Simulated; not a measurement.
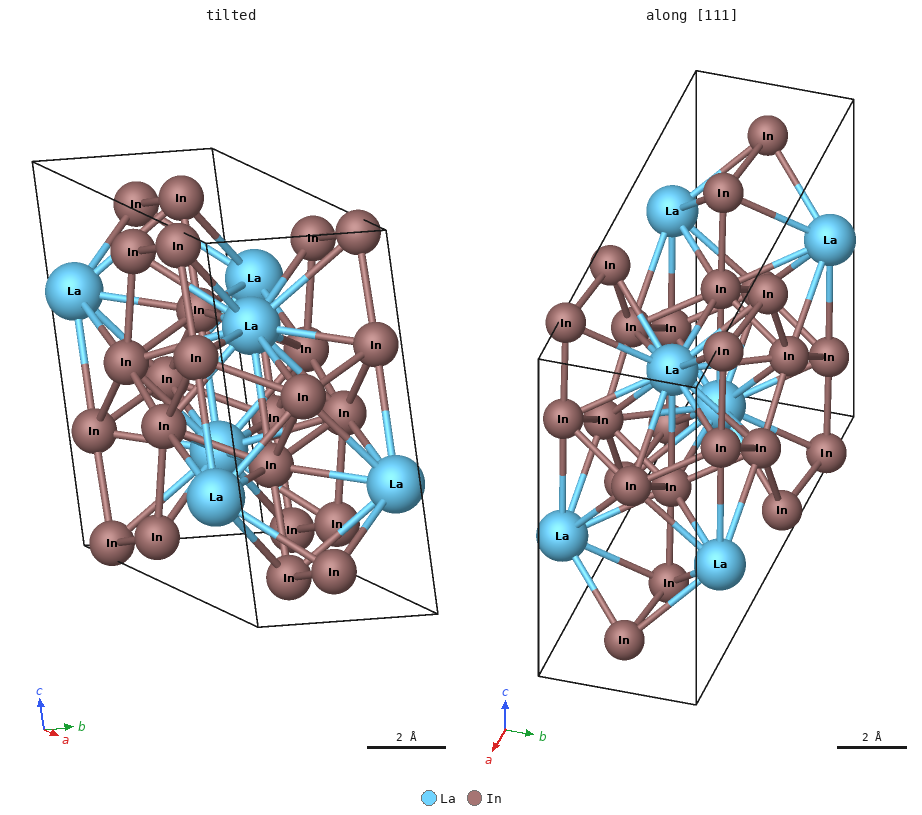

The crystal in a ball-and-stick representation, seen slightly off an axis and along [111]. The outline marks the conventional unit cell.

The material is LaIn₄. Its lattice is base-centred monoclinic, its space group C2/m (No. 12). Counting shared atoms by their share gives 4 La, 16 In, or 20 atoms. Numbers of contacts at bonding distance: La 14 and In 7 to 10 (mean 8.0).

Its origin is a structure as deposited in the Crystallography Open Database, with elements exchanged, so it need not be a known form of the compound. Earlier steps of the study, as a rule a relaxation of our own, may have changed the cell and positions, so they can lie some per cent off the listed ones. The program was used for an electronic-structure calculation on it.

Timing: the PBE single point behind this (10 atoms in its input) took 2.7 s of wall time on 8 threads of Arm Neoverse V1, with a peak memory of 1.4 GiB. The host was shared, so the time is rough. The program was a development build.
